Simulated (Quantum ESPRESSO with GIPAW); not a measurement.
# Reading a static ⁸⁹Y powder pattern: Y₂Ti₂O₇

Y₂Ti₂O₇ in the cubic space group Fd3̄m. GIPAW with PBEsol, as programmed for Quantum ESPRESSO, gave the shielding tensors, with the atoms as given. The plot shows what the Y site would give in a powder that doesn't spin, from the shielding tensor alone; couplings to other nuclei are left out, and 9.9 ppm of broadening is added. No reference line is used, so all values count from the isotropic shift.

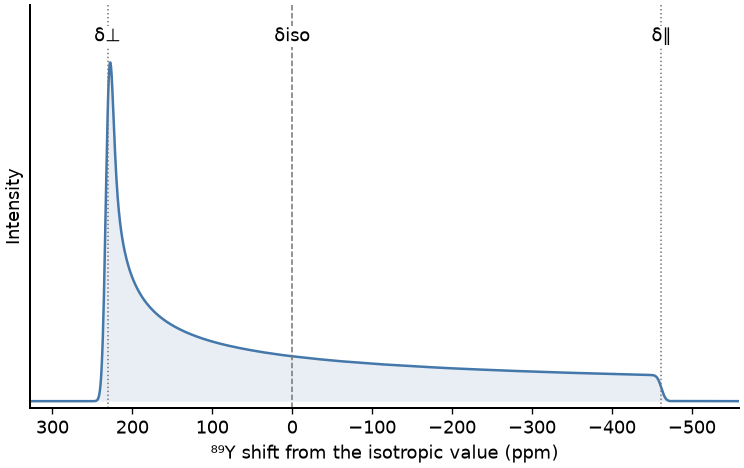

Each Y atom has eight O at 2.19 to 2.51 Å. Two of the three principal shifts coincide, so the pattern has one high edge at δ⊥ = 231.0 ppm, where the field lies across the unique axis, and runs out at δ∥ = −462.0 ppm, where it lies along it. Far more crystallites have the axis across the field than along it, which is why the edge at δ⊥ is the high one. The span is 693.0 ppm and the skew 1.00. Fast spinning at the magic angle would gather all this into one line at zero, the mean of the three.

Values given without a source come from calculations.

Measured cost: 72 min on 4 MPI ranks of Arm Neoverse V2, shared host (Quantum ESPRESSO's gipaw.x, NMR shieldings, PBEsol, Y2Ti2O7, 22 atoms, k-mesh 4×4×4, cutoff 60 Ry). The earlier runs whose files it reads are not counted.

[This study's Quantum ESPRESSO runs used a patched development version (8.0dev).]
